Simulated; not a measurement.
System: CaMn2P2, space group P-3m1.

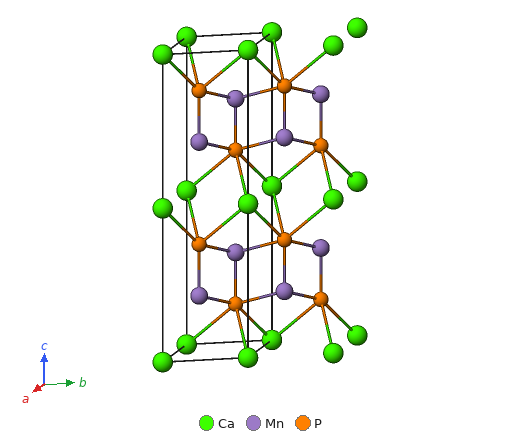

The structure (calcium green, manganese light purple, phosphorus orange). Bonds to atoms that aren't drawn are left out. 1×2×1 cells are drawn. Some periodic images of atoms are drawn too.

```yaml
crystal:
  lattice:
    - [3.79455, 0.00000, 0.00000]
    - [-1.89728, 3.28618, 0.00000]
    - [0.00000, 0.00000, 13.56349]
  atoms:
    - { symbol: Ca, position: [0.00000, 0.00000, 0.00000] }
    - { symbol: Ca, position: [0.00000, 0.00000, 0.50000] }
    - { symbol: Mn, position: [0.33333, 0.66667, 0.30833] }
    - { symbol: Mn, position: [0.33333, 0.66667, 0.80832] }
    - { symbol: Mn, position: [0.66667, 0.33333, 0.19168] }
    - { symbol: Mn, position: [0.66667, 0.33333, 0.69168] }
    - { symbol: P, position: [0.66667, 0.33333, 0.35900] }
    - { symbol: P, position: [0.66667, 0.33333, 0.85900] }
    - { symbol: P, position: [0.33333, 0.66667, 0.14100] }
    - { symbol: P, position: [0.33333, 0.66667, 0.64100] }
```

Computed with an electronic-structure code: PBE; plane-wave spin-polarised DFT, collinear, default PAW files, exchange couplings from one run's states. Run with cutoff 420 eV, 10×10×3 k-mesh, Fermi-Dirac occupations, smearing width 0.15 eV, search for lower states off, 12×12×3 mesh for the sums, bands up to c75, starting moments 0 0 1.9 -1.9 1.9 -1.9 0 0 0 0 μB. Functional: PBE. Couplings at constrained moments. The cell is a computed entry of a database, at its computed volume; whether it is the phase that this substance takes at low temperature was not checked, so the results belong to this structure alone. The program's own search for lower states was off in the run that this rests on.

Adiabatic magnons with no anisotropy gap and no damping.

Q: What does the calculation give for the magnon branches?

Without anisotropy a common turn of all spins costs nothing, so the lowest branch starts at zero at Γ. It rises linearly in q, as in an antiferromagnet. On this path the spectrum ends at 89.0 meV (between L and H). No branch goes negative on this path.

Magnon branches along the path, in meV:

```csv
point,branch 1,branch 2,branch 3,branch 4
Γ,0.0,0.0,57.9,57.9
M,51.5,51.5,85.3,85.3
K,66.7,66.7,66.7,66.7
Γ,0.0,0.0,57.9,57.9
A,14.3,14.3,57.3,57.3
L,51.5,51.5,85.7,85.7
H,66.7,66.7,66.7,66.7
```

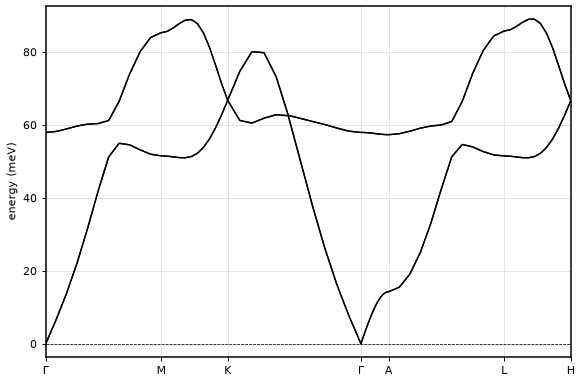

Magnon branches along the path.

Cost of the run (SCF, exchange couplings and bands, from a saved state, PBE, spin-polarised, CaMn2P2, 10 atoms, k-mesh 10×10×3, cutoff 420 eV): 40 min of wall time on 4 threads of Arm Neoverse V1, shared host. The earlier runs whose files it reads are not counted.

[Logs and program files are shortened in this print: banners, set-up blocks, solver, clock and traceback lines can be left out without a mark of their own.]

[Logs are printed without paths, hosts, clocks, repeated set-up lines and the standing remarks that a program may print on its own settings, such as how far it seeks lower states.]

[Hosts, paths, dates, database ids (printed as entryN), source tags and the programs' standing remarks are cut or masked in the printed files.]

[Where a cell is said to come from a database of computed structures, the database is the Materials Project.]
